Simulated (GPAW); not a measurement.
# Bands by layer and vacuum level of monolayer T-PtSe2, strain -1 %

Wanted: the bands by layer, the work function or ionisation potential, and valence spectra of monolayer T-PtSe2, strain -1 %. Spin–orbit coupling is left out of the bands unless a step names it.

Program: GPAW 26.7.0. Level of theory: DFT, PBEsol, PAW datasets of GPAW, plane waves, scalar-relativistic. Results are calculated unless marked as measured.

## 1. The structure

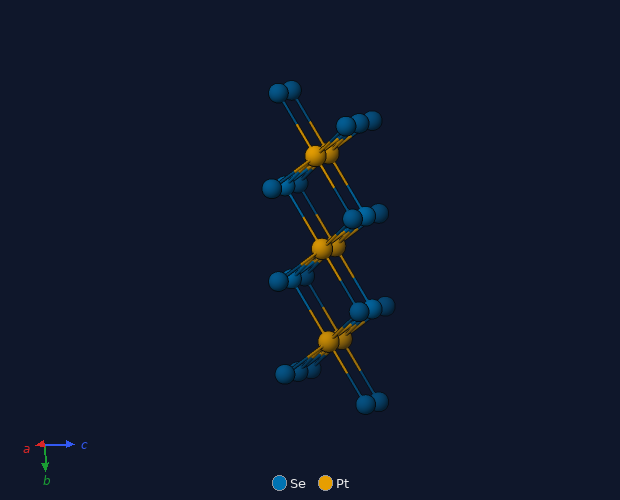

The starting structure, seen from the side, with the c axis across the page (selenium blue, platinum orange). 1×2×1 cells are drawn. Some periodic images of atoms are drawn too.

The cell holds 3 atoms: 2 Se and 1 Pt. Its edges and angles: a = 3.687 Å, b = 3.687 Å, c = 17.531 Å, α = 90.0°, β = 90.0°, γ = 120.0°. It derives from PtSe2. How the cell was made: sheets cut from a layered crystal; 1 sheet; biaxial strain (%): -1. Regions: L1, 1 atom (1 Se); L2, 1 atom (1 Pt); L3, 1 atom (1 Se). Vacuum lies along c.

Coordinates:

```cif
data_structure
_symmetry_space_group_name_H-M 'P 1'
_symmetry_Int_Tables_number 1
_cell_length_a 3.6868
_cell_length_b 3.6868
_cell_length_c 17.5310
_cell_angle_alpha 90.000
_cell_angle_beta 90.000
_cell_angle_gamma 120.000
_cell_volume 206.36
loop_
_atom_site_label
_atom_site_type_symbol
_atom_site_fract_x
_atom_site_fract_y
_atom_site_fract_z
_atom_site_occupancy
Se1 Se 0.33333 0.66667 0.57219 1
Pt2 Pt 0.00000 0.00000 0.50000 1
Se3 Se 0.66667 0.33333 0.42781 1
```

## 2. Relaxation

The cut or typed positions aren't at rest, and spectra shift with geometry, so the relaxation comes first.

The input, run.py:

```python
import json
import numpy as np
from ase import Atoms
from ase.parallel import paropen
from gpaw import GPAW, PW, FermiDirac, Mixer, MixerDif, setup_paths
from ase.constraints import FixAtoms
from ase.optimize import BFGS

setup_paths.insert(0, '.')
atoms = Atoms(['Se', 'Pt', 'Se'],
              cell=[[3.68676, 0.0, 0.0], [-1.84338, 3.192828, 0.0], [0.0, 0.0, 17.531]],
              scaled_positions=[[0.333333, 0.666667, 0.572186], [0.0, 0.0, 0.5], [0.666667, 0.333333, 0.427814]],
              pbc=(True, True, True))
params = dict(mode=PW(420),
              xc='PBEsol',
              kpts={'size': (6, 6, 1), 'gamma': True},
              occupations=FermiDirac(0.02),
              nbands=-8,
              maxiter=200,
              txt='gs.txt',
              mixer=Mixer(0.05, 8, 80))
atoms.calc = calc = GPAW(**params)
opt = BFGS(atoms, trajectory='relax.traj', logfile='relax.log')
done = opt.run(fmax=0.03, steps=45)
atoms.get_potential_energy()
ef = calc.get_fermi_level()
nk, ns = len(calc.get_ibz_k_points()), calc.get_number_of_spins()
out = dict(free=atoms.get_potential_energy(force_consistent=True), ef=ef, nel=calc.get_number_of_electrons(), cell=atoms.cell[:], frac=atoms.get_scaled_positions(wrap=False),
           eig=[[calc.get_eigenvalues(k, s) for k in range(nk)] for s in range(ns)], forces=atoms.get_forces(apply_constraint=False), done=bool(done))
out['v'] = calc.get_electrostatic_potential().mean(axis=(0, 1))
with paropen('out.json', 'w') as f:
    json.dump(out, f, default=lambda a: a.tolist())
```

Started as:

```
gpaw-setup -f PBEsol Se > setup.log
gpaw-setup -f PBEsol Pt > setup.log
OMP_NUM_THREADS=1 mpirun -n 2 gpaw python run.py > run.log
```

Numbers of over 12 decimals in the logs are rounded to 6 here.

The log of the run:

```text
__  _  _
 | _ |_)|_||  |
 |__||  | ||/\| - 26.7.0

units:  Angstrom and eV
cores:  2
OpenMP: True

Versions:

Paths:
        _gpaw.cpython-312-x86_64-linux-gnu.so

Git-hashes:

OMP_NUM_THREADS: 1

Environment variables:
  GPAW_CPUPY:          False
  GPAW_DEBUG:          False
  GPAW_MPI_BACKEND:    cgpaw
  GPAW_MPI_OPTIONS:    None
  GPAW_NO_C_EXTENSION: False
  GPAW_NO_GPU_MPI:     False
  GPAW_TRACE:          False
  GPAW_USE_GPUS:       False

Input parameters:
  mode=PW(ecut=420.0),
  kpts=MonkhorstPack(size=(6, 6, 1), gamma=True),
  maxiter=200,
  mixer=Pulay(name='pulay', nmaxold=8, beta=0.05, weight=80, sigma=0.015, g_ss=None),
  nbands=-8,
  occupations=Occupations(name='fermi-dirac', width=0.02, fixmagmom=False),
  xc=XC(name='PBEsol')

Diagonalizing LCAO Hamiltonian
Converting LCAO to pw mode

        Se

       Pt
            Se

Atoms  # Å, Bohr magnetons
|   | symbol |         x |        y |         z |    initial magnetic moments |
|---|--------|-----------|----------|-----------|-----------------------------|
| 0 |     Se | -0.000002 | 2.128553 | 10.030993 | ( 0.0000,  0.0000,  0.0000) |
| 1 |     Pt |  0.000000 | 0.000000 |  8.765500 | ( 0.0000,  0.0000,  0.0000) |
| 2 |     Se |  1.843382 | 1.064275 |  7.500007 | ( 0.0000,  0.0000,  0.0000) |

Unit cell  # Å
| periodic |         x |        y |         z |   lengths |     angles |
|----------|-----------|----------|-----------|-----------|------------|
|      yes |  3.686760 | 0.000000 |  0.000000 |  3.686760 |  90.000000 |
|      yes | -1.843380 | 3.192828 |  0.000000 |  3.686760 |  90.000000 |
|      yes |  0.000000 | 0.000000 | 17.531000 | 17.531000 | 119.999999 |

Number of symmetries: 2
Symmetry operations  # r_c * U_cc + t_c -> r_c
|   | kind |            matrix            |
|---|------|------------------------------|
| 0 |  E   |  1, 0, 0,  0, 1, 0,  0, 0, 1 |
| 1 |  i   | -1, 0, 0,  0,-1, 0,  0, 0,-1 |

BZ-sampling:
  Number of BZ points: 36
  Number of IBZ points: 20

  Monkhorst-Pack size: [6, 6, 1]
  Monkhorst-Pack shift: [0.083333, 0.083333, 0.0]

K-points  # in reciprocal-cell coordinates
|     |                                coordinates |     weight |
|-----|--------------------------------------------|------------|
|   0 | (  0.00000000,   0.00000000,   0.00000000) | 0.02777778 |
|   1 | (  0.00000000,   0.16666667,   0.00000000) | 0.05555556 |
|   2 | (  0.00000000,   0.33333333,   0.00000000) | 0.05555556 |
|   3 | (  0.00000000,   0.50000000,   0.00000000) | 0.02777778 |
|   4 | (  0.16666667,  -0.33333333,   0.00000000) | 0.05555556 |
|   5 | (  0.16666667,  -0.16666667,   0.00000000) | 0.05555556 |
|   6 | (  0.16666667,   0.00000000,   0.00000000) | 0.05555556 |
|   7 | (  0.16666667,   0.16666667,   0.00000000) | 0.05555556 |
|   8 | (  0.16666667,   0.33333333,   0.00000000) | 0.05555556 |
|   9 | (  0.16666667,   0.50000000,   0.00000000) | 0.05555556 |
| ... |                                            |            |
|  19 | (  0.50000000,   0.50000000,   0.00000000) | 0.02777778 |

Plane wave coefficients: 4074
Cutoff: 420.0 eV

Spin-components: 1 (collinear spins)
Bands:           22
Projectors:      16
Spin-degeneracy: 2
Datatype:        complex128

  Storage: CPU
  Wave functions: 28_462_720 bytes (14_231_360 per core)
  Projectors: 29_756_480 bytes (14_878_240 per core)

Parallelization:
  kpt:    2
  domain: 1
  band:   1

Density:
  Valence electrons: 28.0
  Components: 1
  Grid points: [18 18 84]
  Charge: 0.0  # |e|

Potential:
  Grid points: [18 18 84]

species:
  Se:
    name:    Selenium
    Z:       34.0
    valence: 6
    core:    28
    charge:  0.0  # [|e|]
    compensation charges:
      type: gauss
      rc: 0.27  # [Å]
      lmax: 2
    cutoffs:
      filter: 1.77  # [Å]
      core: 2.67  # [Å]
    projectors
    | kind |    occ | energy [eV] | rcut [Å] |
    |------|--------|-------------|----------|
    |   4s |  2.000 |     -17.281 |    0.847 |
    |   4p |  4.000 |      -6.511 |    1.005 |
    |    s |        |       9.930 |    0.847 |
    |    p |        |      20.700 |    1.005 |
    |    d |        |       0.000 |    0.847 |

    Using partial waves for Se as LCAO basis

  Pt:
    name:    Platinum
    Z:       78.0
    valence: 16
    core:    62
    charge:  0.0  # [|e|]
    compensation charges:
      type: gauss
      rc: 0.41  # [Å]
      lmax: 2
    cutoffs:
      filter: 2.26  # [Å]
      core: 2.26  # [Å]
    projectors
    | kind |    occ | energy [eV] | rcut [Å] |
    |------|--------|-------------|----------|
    |   6s |  1.000 |      -5.666 |    1.307 |
    |   5p |  6.000 |     -56.073 |    1.371 |
    |   6p |  0.000 |      -0.783 |    1.371 |
    |   5d |  9.000 |      -6.179 |    1.307 |
    |    s |        |      21.545 |    1.307 |
    |    d |        |      21.032 |    1.307 |

    Using partial waves for Pt as LCAO basis

Reference energy: -632352.254211  # eV

eigensolver:
  PPCG
  Converge bands: occupied
  niter=2

density mixing:
  Pulay-Mixer
  Linear mixing parameters: 0.05
  Old densities: 8
  Fourier metric: weight=80, sigma=0.015

occupation numbers:
  Fermi-Dirac:
    width: 0.0200  # eV

poisson solver:
  ecut: 3360.0  # eV

xc functional:
  name: PBEsol with 2 nearest neighbor stencil

Initialization done in: 2.506 s

convergence criteria:
- Maximum [total energy] change in last 3 cyles: 0.0005 eV / valence electron
- Maximum integral of absolute [dens]ity change: 0.0001 electrons / valence electron
- Maximum integral of absolute [eigenst]ate change: 4e-08 eV^2 / valence electron
maximum number of iterations: 200

SCF iterations
|iter     |     time |      energy | eigst |  dens |
|---------|----------|-------------|-------|-------|
|iter:   1|          |  -17.036466 | +0.18 |       |
|iter:   2|          |  -16.676716 | -1.52 | -1.11 |
|iter:   3|          |  -16.118782 | -1.20 | -1.17 |
|iter:   4|          |  -16.035391 | -2.47 | -1.43 |
|iter:   5|          |  -16.012083 | -3.12 | -1.66 |
|iter:   6|          |  -15.999524 | -2.97 | -1.95 |
|iter:   7|          |  -15.999233c| -3.72 | -2.63 |
|iter:   8|          |  -15.999220c| -4.28 | -2.78 |
|iter:   9|          |  -15.999211c| -4.79 | -3.27 |
|iter:  10|          |  -15.999234c| -5.35 | -3.55 |
|iter:  11|          |  -15.999243c| -5.54 | -3.80 |
|iter:  12|          |  -15.999243c| -6.38 | -4.51c|
|iter:  13|          |  -15.999244c| -6.32 | -4.49c|
|iter:  14|          |  -15.999245c| -6.89 | -5.03c|
|iter:  15|          |  -15.999245c| -7.50c| -5.03c|

Converged in 15 steps
SCF loop duration: 19.721 s (1.315 s/step)
Energy contributions relative to reference atoms: (reference = -632352.254211)

Energy contributions:
  Kinetic:           8.226577
  Coulomb:          -9.666803
  Zero:             -0.634009
  External:          0.000000
  Xc:              -13.925009
  Entropy:          -0.000000
  Spinorbit:         0.000000
  ----------------------------
  Free energy:     -15.999245
  Extrapolated:    -15.999245

dipole moment: (-6.375235, -11.042232, 0.000133)  # |e|*Ang

Fermi level: -0.943
Eigenvalues  # (at kpt = [0.000, 0.000, 0.000])
| band index |      eig [eV] | occ [0-2] |
|------------|---------------|-----------|
|          0 |       -54.872 |     2.000 |
|        ... |               |           |
|          6 |        -7.430 |     2.000 |
|          7 |        -7.249 |     2.000 |
|          8 |        -5.022 |     2.000 |
|          9 |        -5.021 |     2.000 |
|         10 |        -3.126 |     2.000 |
|         11 |        -2.557 |     2.000 |
|         12 |        -1.967 |     2.000 |
|         13 |        -1.967 |     2.000 |
|         14 |         1.237 |     0.000 |
|         15 |         1.237 |     0.000 |
|         16 |         2.770 |     0.000 |
|         17 |         3.269 |     0.000 |
|         18 |         3.794 |     0.000 |
|         19 |         3.864 |     0.000 |
|         20 |         5.254 |     0.000 |
|         21 |         5.773 |     0.000 |

Gap: 1.710 eV
Transition (v -> c):
  (s=0, k=4, n=13, [0.17, -0.33, 0.00]) -> (s=0, k=6, n=14, [0.17, 0.00, 0.00])
Direct/indirect transitions are different
Direct gap: 1.831 eV
Transition at: (s=0, k=4, n=13, [0.17, -0.33, 0.00])

Forces  # eV/Ang
|        x |        y |        z |
|----------|----------|----------|
|  0.00001 | -0.00007 |  0.47547 |  # Se   0
|  0.00000 |  0.00000 |  0.00000 |  # Pt   1
| -0.00001 |  0.00007 | -0.47547 |  # Se   2

Force computation time: 0.106  # s

        Se

       Pt
            Se

Atoms  # Å, Bohr magnetons
|   | symbol |         x |        y |         z |    initial magnetic moments |
|---|--------|-----------|----------|-----------|-----------------------------|
| 0 |     Se | -0.000002 | 2.128552 | 10.037785 | ( 0.0000,  0.0000,  0.0000) |
| 1 |     Pt |  0.000000 | 0.000000 |  8.765500 | ( 0.0000,  0.0000,  0.0000) |
| 2 |     Se |  1.843382 | 1.064276 |  7.493215 | ( 0.0000,  0.0000,  0.0000) |

Unit cell  # Å
| periodic |         x |        y |         z |   lengths |     angles |
|----------|-----------|----------|-----------|-----------|------------|
|      yes |  3.686760 | 0.000000 |  0.000000 |  3.686760 |  90.000000 |
|      yes | -1.843380 | 3.192828 |  0.000000 |  3.686760 |  90.000000 |
|      yes |  0.000000 | 0.000000 | 17.531000 | 17.531000 | 119.999999 |

Initialization done in: 0.301 s

convergence criteria:
- Maximum [total energy] change in last 3 cyles: 0.0005 eV / valence electron
- Maximum integral of absolute [dens]ity change: 0.0001 electrons / valence electron
- Maximum integral of absolute [eigenst]ate change: 4e-08 eV^2 / valence electron
maximum number of iterations: 200

SCF iterations
|iter     |     time |      energy | eigst |  dens |
|---------|----------|-------------|-------|-------|
|iter:   1|          |  -16.006212c| -3.72 |       |
|iter:   2|          |  -16.005936c| -5.41 | -2.85 |
|iter:   3|          |  -16.005353c| -4.69 | -2.93 |
|iter:   4|          |  -16.005163c| -5.19 | -3.21 |
|iter:   5|          |  -16.005149c| -5.85 | -3.61 |
|iter:   6|          |  -16.005122c| -5.76 | -3.49 |
|iter:   7|          |  -16.005122c| -7.33 | -4.00c|
|iter:   8|          |  -16.005121c| -7.08 | -4.04c|
|iter:   9|          |  -16.005121c| -8.19c| -4.76c|

Converged in 9 steps
SCF loop duration: 11.047 s (1.227 s/step)
Energy contributions relative to reference atoms: (reference = -632352.254211)

Energy contributions:
  Kinetic:           7.246095
  Coulomb:          -8.838943
  Zero:             -0.633591
  External:          0.000000
  Xc:              -13.778682
  Entropy:          -0.000000
  Spinorbit:         0.000000
  ----------------------------
  Free energy:     -16.005121
  Extrapolated:    -16.005121

dipole moment: (-6.374310, -11.040629, 0.000332)  # |e|*Ang

Fermi level: -0.943
Eigenvalues  # (at kpt = [0.000, 0.000, 0.000])
| band index |      eig [eV] | occ [0-2] |
|------------|---------------|-----------|
|          0 |       -54.855 |     2.000 |
|        ... |               |           |
|          6 |        -7.387 |     2.000 |
|          7 |        -7.237 |     2.000 |
|          8 |        -5.002 |     2.000 |
|          9 |        -5.001 |     2.000 |
|         10 |        -3.138 |     2.000 |
|         11 |        -2.562 |     2.000 |
|         12 |        -1.957 |     2.000 |
|         13 |        -1.957 |     2.000 |
|         14 |         1.220 |     0.000 |
|         15 |         1.220 |     0.000 |
|         16 |         2.761 |     0.000 |
|         17 |         3.282 |     0.000 |
|         18 |         3.787 |     0.000 |
|         19 |         3.859 |     0.000 |
|         20 |         5.250 |     0.000 |
|         21 |         5.775 |     0.000 |

Gap: 1.711 eV
Transition (v -> c):
  (s=0, k=4, n=13, [0.17, -0.33, 0.00]) -> (s=0, k=6, n=14, [0.17, 0.00, 0.00])
Direct/indirect transitions are different
Direct gap: 1.814 eV
Transition at: (s=0, k=6, n=13, [0.17, 0.00, 0.00])

Forces  # eV/Ang
|        x |        y |        z |
|----------|----------|----------|
|  0.00002 | -0.00007 |  0.39264 |  # Se   0
|  0.00000 |  0.00000 |  0.00000 |  # Pt   1
| -0.00002 |  0.00007 | -0.39264 |  # Se   2

Force computation time: 0.099  # s

        Se

       Pt
            Se

Atoms  # Å, Bohr magnetons
|   | symbol |         x |        y |         z |    initial magnetic moments |
|---|--------|-----------|----------|-----------|-----------------------------|
| 0 |     Se | -0.000000 | 2.128546 | 10.069984 | ( 0.0000,  0.0000,  0.0000) |
| 1 |     Pt |  0.000000 | 0.000000 |  8.765500 | ( 0.0000,  0.0000,  0.0000) |
| 2 |     Se |  1.843380 | 1.064282 |  7.461016 | ( 0.0000,  0.0000,  0.0000) |

Unit cell  # Å
| periodic |         x |        y |         z |   lengths |     angles |
|----------|-----------|----------|-----------|-----------|------------|
|      yes |  3.686760 | 0.000000 |  0.000000 |  3.686760 |  90.000000 |
|      yes | -1.843380 | 3.192828 |  0.000000 |  3.686760 |  90.000000 |
|      yes |  0.000000 | 0.000000 | 17.531000 | 17.531000 | 119.999999 |

Initialization done in: 0.300 s

convergence criteria:
- Maximum [total energy] change in last 3 cyles: 0.0005 eV / valence electron
- Maximum integral of absolute [dens]ity change: 0.0001 electrons / valence electron
- Maximum integral of absolute [eigenst]ate change: 4e-08 eV^2 / valence electron
maximum number of iterations: 200

SCF iterations
|iter     |     time |      energy | eigst |  dens |
|---------|----------|-------------|-------|-------|
|iter:   1|          |  -16.042741 | -2.37 |       |
|iter:   2|          |  -16.036168 | -4.07 | -2.16 |
|iter:   3|          |  -16.022724 | -3.38 | -2.25 |
|iter:   4|          |  -16.018165 | -3.81 | -2.51 |
|iter:   5|          |  -16.017854c| -4.36 | -2.93 |
|iter:   6|          |  -16.017169c| -4.27 | -2.77 |
|iter:   7|          |  -16.017173c| -5.59 | -3.31 |
|iter:   8|          |  -16.017140c| -5.78 | -3.36 |
|iter:   9|          |  -16.017140c| -7.38 | -4.06c|
|iter:  10|          |  -16.017139c| -7.52c| -4.06c|

Converged in 10 steps
SCF loop duration: 12.382 s (1.238 s/step)
Energy contributions relative to reference atoms: (reference = -632352.254211)

Energy contributions:
  Kinetic:           2.889624
  Coulomb:          -5.176134
  Zero:             -0.628362
  External:          0.000000
  Xc:              -13.102267
  Entropy:          -0.000000
  Spinorbit:         0.000000
  ----------------------------
  Free energy:     -16.017139
  Extrapolated:    -16.017139

dipole moment: (-6.370230, -11.033563, 0.000217)  # |e|*Ang

Fermi level: -1.256
Eigenvalues  # (at kpt = [0.000, 0.000, 0.000])
| band index |      eig [eV] | occ [0-2] |
|------------|---------------|-----------|
|          0 |       -54.779 |     2.000 |
|        ... |               |           |
|          6 |        -7.189 |     2.000 |
|          7 |        -7.182 |     2.000 |
|          8 |        -4.907 |     2.000 |
|          9 |        -4.906 |     2.000 |
|         10 |        -3.193 |     2.000 |
|         11 |        -2.588 |     2.000 |
|         12 |        -1.910 |     2.000 |
|         13 |        -1.910 |     2.000 |
|         14 |         1.136 |     0.000 |
|         15 |         1.136 |     0.000 |
|         16 |         2.713 |     0.000 |
|         17 |         3.342 |     0.000 |
|         18 |         3.755 |     0.000 |
|         19 |         3.834 |     0.000 |
|         20 |         5.227 |     0.000 |
|         21 |         5.790 |     0.000 |

Gap: 1.639 eV
Transition (v -> c):
  (s=0, k=0, n=13, [0.00, 0.00, 0.00]) -> (s=0, k=6, n=14, [0.17, 0.00, 0.00])
Direct/indirect transitions are different
Direct gap: 1.715 eV
Transition at: (s=0, k=6, n=13, [0.17, 0.00, 0.00])

Forces  # eV/Ang
|        x |        y |        z |
|----------|----------|----------|
|  0.00001 | -0.00002 | -0.01443 |  # Se   0
|  0.00000 |  0.00000 |  0.00000 |  # Pt   1
| -0.00001 |  0.00002 |  0.01443 |  # Se   2

Force computation time: 0.104  # s
```

The job ended after 49 s (2 MPI ranks of Intel Xeon at 2.80GHz (Skylake/Cascade Lake), shared host; 95 s of CPU time).

Relaxation path:

```
step  energy less that of the first step (eV)  largest force (eV/Å)
   1                                   0.0000                0.4755
   2                                  -0.0059                0.3926
   3                                  -0.0179                0.0144
```

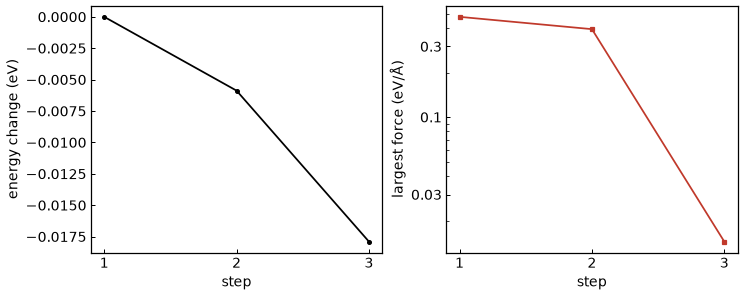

Energy and largest force along the relaxation.

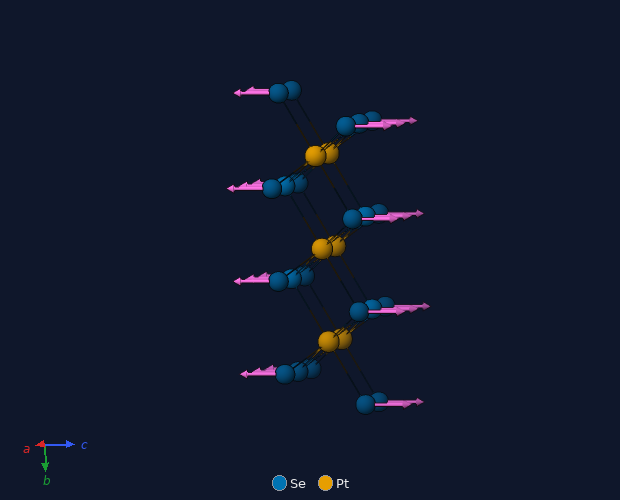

Displacements in the relaxation, exaggerated; the longest in the cell stands for 0.04 Å. 1×2×1 cells are drawn. Some periodic images of atoms are drawn too.

The atoms that moved most (Å):

```
atom     dx     dy      dz  length
 Se1  0.000  0.000   0.039   0.039
 Se3  0.000  0.000  -0.039   0.039
```

Final coordinates:

```xyz
3
Lattice="3.6868 0.0000 0.0000 -1.8434 3.1928 0.0000 0.0000 0.0000 17.5310" Properties=species:S:1:pos:R:3
Se    0.0000    2.1285   10.0700
Pt    0.0000    0.0000    8.7655
Se    1.8434    1.0643    7.4610
```

This step gave:

```yaml
free_energy: -16.02 eV
fermi_energy: -1.256 eV
gap_on_the_k_mesh: 1.639 eV
ionisation_potential_upper_face: 5.713 eV
upper_vacuum_level_less_the_lowest_empty_level_kohn_sham_affinity: 4.074 eV
ionisation_potential_lower_face: 5.713 eV
```

The relaxation ends 6.0 meV an atom lower, with a reported largest force of 0.014 eV/Å.

(Continued in part 2 of 2.)

[Logs are printed without paths, hosts, clocks, repeated set-up lines and the standing remarks that a program may print on its own settings, such as how far it seeks lower states.]

[Hosts, paths, dates, database ids (printed as entryN), source tags and the programs' standing remarks are cut or masked in the printed files.]

[Maps of the electrostatic potential energy from the unnamed code leave out the sawtooth potential of an applied field or a dipole correction, so their vacuum need not be flat; work functions include it.]
